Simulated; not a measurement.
# B₂H₄SSi: one molecule under many settings, part 2 of 2

Gaussian basis; the settings change from run to run. The steps go on from the part before.

## Step 7: LC-wPBE/def2-mTZVPP

Options: density fitting with def2-universal-jkfit, relativity set to none.

in.yaml reads:

```yaml
crystal:
  periodic: [false, false, false]
  atoms:
    - {symbol: S, position_ang: [-0.749546, 0.626106, -1.343920]}
    - {symbol: Si, position_ang: [-0.727321, 0.444457, 0.860145]}
    - {symbol: B, position_ang: [0.525037, -0.583495, -0.565743]}
    - {symbol: B, position_ang: [-0.077138, -1.308994, 0.739102]}
    - {symbol: H, position_ang: [0.026943, 1.711375, -1.601376]}
    - {symbol: H, position_ang: [-0.657417, 1.818606, 1.436788]}
    - {symbol: H, position_ang: [1.594887, -0.591022, -1.094462]}
    - {symbol: H, position_ang: [0.156656, -2.174133, 1.513666]}
basis:
  gaussian: {orbitals: def2-mTZVPP, fitting: {mean_field: def2-universal-jkfit}}
hamiltonian: {xc: {name: LC-wPBE}, pseudopotentials: {relativity: none}}
```

The run is started by

```console
$ dft run in.yaml --threads 2 --pin off --events-out ev --progress --plain --max-ram 4352MiB
```

The log of the run:

```text
Functional definition: LC-wPBE
  name "LC-wPBE"
  cite "Vydrov & Scuseria, J. Chem. Phys. 125, 234109 (2006) doi:10.1063/1.2409292"
  cite "Heyd & Scuseria, J. Chem. Phys. 120, 7274 (2004) doi:10.1063/1.1668634"
  cite "Ernzerhof & Perdew, J. Chem. Phys. 109, 3313 (1998) doi:10.1063/1.476928"
  cite "Perdew, Burke & Ernzerhof, Phys. Rev. Lett. 77, 3865 (1996) doi:10.1103/PhysRevLett.77.3865"
  parent pbe
  parameter omega = 0.4/bohr
  exchange = pbe_x_sr(omega) + exact_x_lr(omega)
  correlation = pbe_c
478 factors; integrals over basis functions are off by at most 3.3e-1 eV
478 factors; integrals over basis functions are off by at most 1.3e-5 eV
mean field evaluation 1: about -20119.0090 eV, gradient 3.2e1 eV
mean field evaluation 2: about -20120.1382 eV, gradient 2.7e1 eV
mean field evaluation 4: about -20122.6460 eV, gradient 1.0e0 eV
mean field evaluation 8: about -20122.6550 eV, gradient 6.2e-2 eV
mean field evaluation 16: about -20122.6551 eV, gradient 3.1e-5 eV
mean field -20122.65505710 eV, -739.4939337229 hartree, gradient 3.1e-5 eV, S^2 0.000000; 0 other end points of the search recorded, 0 dependent functions left out
reference -20122.65505711 eV, -739.4939337231 hartree; 22, 22 occupied and 90, 90 virtual orbitals, 478 factors
Total energy: -20122.65505711 eV, -739.4939337231 hartree
```

It took 1.6 s on 2 threads of Arm Neoverse V1, shared host.

## Step 8: r2SCANh/aug-cc-pVTZ

Options: coordinates scaled by 0.96, high accuracy.

in.yaml reads:

```yaml
crystal:
  periodic: [false, false, false]
  atoms:
    - {symbol: S, position_ang: [-0.719565, 0.601062, -1.290163]}
    - {symbol: Si, position_ang: [-0.698228, 0.426678, 0.825740]}
    - {symbol: B, position_ang: [0.504036, -0.560155, -0.543114]}
    - {symbol: B, position_ang: [-0.074053, -1.256635, 0.709538]}
    - {symbol: H, position_ang: [0.025865, 1.642920, -1.537321]}
    - {symbol: H, position_ang: [-0.631121, 1.745862, 1.379317]}
    - {symbol: H, position_ang: [1.531092, -0.567381, -1.050683]}
    - {symbol: H, position_ang: [0.150390, -2.087168, 1.453120]}
basis:
  gaussian: {orbitals: aug-cc-pVTZ}
hamiltonian: {xc: {name: r2SCANh}}
accuracy: high
```

The command is unchanged.

The log of the run:

```text
Functional definition: r2SCANh
  name "r2SCANh"
  cite "Bursch, Neugebauer, Ehlert & Grimme, J. Chem. Phys. 156, 134105 (2022) doi:10.1063/5.0086040"
  cite "Furness, Kaplan, Ning, Perdew & Sun, J. Phys. Chem. Lett. 11, 8208 (2020) doi:10.1021/acs.jpclett.0c02405"
  cite "Furness, Kaplan, Ning, Perdew & Sun, J. Phys. Chem. Lett. 11, 9248 (2020) doi:10.1021/acs.jpclett.0c03077"
  parent r2scan
  parameter a = 0.1
  parameter k0 = 0.174
  parameter k1 = 0.065
  parameter a1 = 4.9479
  exchange = (1 - a)*r2scan_x(k0 = k0, k1 = k1, a1 = a1) + a*exact_x
  correlation = r2scan_c
4135 factors; integrals over basis functions are off by at most 3.4e-9 eV
mean field evaluation 1: about -20113.3015 eV, gradient 6.7e1 eV
mean field evaluation 2: about -20042.3181 eV, gradient 1.3e2 eV
mean field evaluation 4: about -20127.3446 eV, gradient 7.8e0 eV
mean field evaluation 8: about -20127.6224 eV, gradient 2.7e-1 eV
mean field evaluation 16: about -20127.6226 eV, gradient 1.4e-4 eV
mean field -20127.62259259 eV, -739.6764872852 hartree, gradient 2.0e-8 eV, S^2 0.000000; 0 other end points of the search recorded, 0 dependent functions left out
reference -20127.62259537 eV, -739.6764873871 hartree; 22, 22 occupied and 262, 262 virtual orbitals, 4135 factors
Total energy: -20127.62259537 eV, -739.6764873871 hartree
```

Wall time 50 s (2 threads of Arm Neoverse V1, shared host); peak memory 2.4 GiB.

## Step 9: HF/STO-3G

Options: a grid of angular degree 23.

in.yaml reads:

```yaml
crystal:
  periodic: [false, false, false]
  atoms:
    - {symbol: S, position_ang: [-0.749546, 0.626106, -1.343920]}
    - {symbol: Si, position_ang: [-0.727321, 0.444457, 0.860145]}
    - {symbol: B, position_ang: [0.525037, -0.583495, -0.565743]}
    - {symbol: B, position_ang: [-0.077138, -1.308994, 0.739102]}
    - {symbol: H, position_ang: [0.026943, 1.711375, -1.601376]}
    - {symbol: H, position_ang: [-0.657417, 1.818606, 1.436788]}
    - {symbol: H, position_ang: [1.594887, -0.591022, -1.094462]}
    - {symbol: H, position_ang: [0.156656, -2.174133, 1.513666]}
basis:
  gaussian: {orbitals: STO-3G, final_grid: {core_spheres: 8, valence_spheres: 7, degree: 23}}
hamiltonian: {xc: {name: HF}}
output: {forces: true}
```

The command is unchanged.

The log of the run:

```text
Functional definition: HF
  name "HF"
  cite "Fock, Z. Phys. 61, 126 (1930) doi:10.1007/BF01340294"
  parent pbe
  exchange = exact_x
  correlation = 0
381 factors; integrals over basis functions are off by at most 1.1e-4 eV
mean field evaluation 1: about -19855.6529 eV, gradient 1.8e1 eV
mean field evaluation 2: about -19855.7114 eV, gradient 1.8e1 eV
mean field evaluation 4: about -19857.3685 eV, gradient 2.3e0 eV
mean field evaluation 8: about -19857.4101 eV, gradient 1.5e-4 eV
mean field -19857.40946004 eV, -729.7463378208 hartree, gradient 1.9e-5 eV, S^2 0.000000; 0 other end points of the search recorded, 0 dependent functions left out
the calculation of the forces begins
reference -19857.40946004 eV, -729.7463378208 hartree; 22, 22 occupied and 10, 10 virtual orbitals, 381 factors
Total energy: -19857.40946004 eV, -729.7463378208 hartree
Atom 0 at    -0.749546     0.626106    -1.343920 Å, force     0.479434     0.254676     0.434621 eV/Å
Atom 1 at    -0.727321     0.444457     0.860145 Å, force     0.505012    -0.212338     0.377677 eV/Å
Atom 2 at     0.525037    -0.583495    -0.565743 Å, force     0.329812    -0.581969     0.761807 eV/Å
Atom 3 at    -0.077138    -1.308994     0.739102 Å, force     0.288222     1.599137    -0.955240 eV/Å
Atom 4 at     0.026943     1.711375    -1.601376 Å, force    -0.321400    -0.682779     0.161220 eV/Å
Atom 5 at    -0.657417     1.818606     1.436788 Å, force     0.120798    -1.494274    -0.758314 eV/Å
Atom 6 at     1.594887    -0.591022    -1.094462 Å, force    -1.124419     0.152040     0.655465 eV/Å
Atom 7 at     0.156656    -2.174133     1.513666 Å, force    -0.277459     0.965507    -0.677236 eV/Å
Dipole moment:    -0.197598     0.700109    -0.082810 e Å
```

Run time: 0.25 s. Hardware: 2 threads of Arm Neoverse V1, shared host.

Largest force 1.885 eV/Å, dipole 3.52 D.

## Step 10: RPA/6-31++G**

Set apart from the defaults: a grid of angular degree 47, finite nuclei, correlated electrons set to outside_noble_gas.

Changes to in.yaml since step 9:

```diff
@@ -12,4 +12,4 @@
 basis:
-  gaussian: {orbitals: STO-3G, final_grid: {core_spheres: 8, valence_spheres: 7, degree: 23}}
+  gaussian: {orbitals: "6-31++G**", final_grid: {core_spheres: 20, valence_spheres: 16, degree: 47}, nuclear_model: gaussian}
 hamiltonian: {xc: {name: HF}}
-output: {forces: true}
+correlation: {method: rpa, electrons: outside_noble_gas}
```

The command is unchanged.

The log of the run:

```text
Functional definition: HF
  name "HF"
  cite "Fock, Z. Phys. 61, 126 (1930) doi:10.1007/BF01340294"
  parent pbe
  exchange = exact_x
  correlation = 0
944 factors; integrals over basis functions are off by at most 1.2e-3 eV
mean field evaluation 1: about -20079.1333 eV, gradient 3.2e1 eV
mean field evaluation 2: about -20079.2296 eV, gradient 3.2e1 eV
mean field evaluation 4: about -20083.1527 eV, gradient 3.5e0 eV
mean field evaluation 8: about -20083.2459 eV, gradient 4.0e-1 eV
mean field -20083.24883691 eV, -738.0457818413 hartree, gradient 2.1e-6 eV, S^2 0.000000; 0 other end points of the search recorded, 0 dependent functions left out
12 core orbitals not correlated: weight in the atoms' cores, before any rotation towards them, 1.000 or more for the frozen orbitals, at most 0.000 for the correlated occupied ones
reference -20083.24883691 eV, -738.0457818413 hartree; 10, 10 occupied and 86, 86 virtual orbitals, 944 factors
Total energy: -20096.50690494 eV, -738.5330068551 hartree
```

Run time: 1.2 s. Hardware: 2 threads of Arm Neoverse V1, shared host.

## Step 11: All runs side by side

```
              level  charge  multiplicity              geometry  functions  energy (eV)    time
  BLYP/x2c-TZVPPall       0             1                scaled        202   -20176.252   2.9 s
 r2SCANh/def2-TZVPD       0             1               relaxed        199   -20127.781     7 s
   PBE/x2c-TZVPPall       0             3  shaken, point charge        202   -20163.212    12 s
         PBE0/6-31G       0             1                shaken         52   -20158.076   1.4 s
    revPBE/def2-SVP       0             1                shaken         84   -20117.605   1.2 s
LC-wPBE/def2-mTZVPP       0             1               relaxed        112   -20122.655   1.6 s
r2SCANh/aug-cc-pVTZ       0             1                scaled        284   -20127.623    50 s
          HF/STO-3G       0             1               relaxed         32   -19857.409  0.25 s
      RPA/6-31++G**       0             1               relaxed        108   -20096.507   1.2 s
```

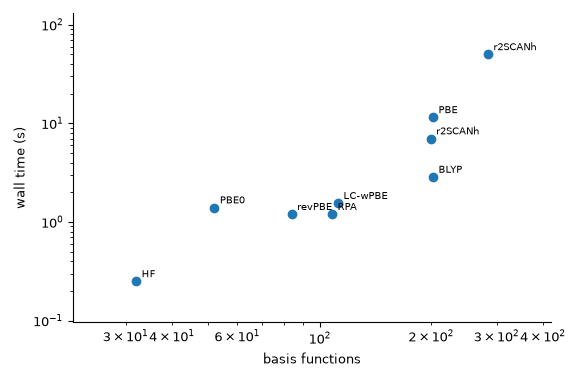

Wall time against the number of basis functions (shared host).

## Step 12: Outcome

What follows sums up all 2 parts.

| quantity | value |
| --- | --- |
| runs | 9 |
| quickest | HF/STO-3G, 0.25 s |
| slowest | r2SCANh/aug-cc-pVTZ, 50 s |
| spread of total energies, same state and geometry | 270.4 eV |

What this shows: r2SCANh/aug-cc-pVTZ took 200 times as long as HF/STO-3G. The jobs differ in tasks and options as well as level. The totals spread over 270 eV; they can't be compared across methods or bases. At the PBE0-D4/def2-TZVP geometry and in the same state, runs without warnings or point charges leave forces up to 1.88 eV/Å (HF/STO-3G), against 7.3 eV/Å where the atoms were moved.
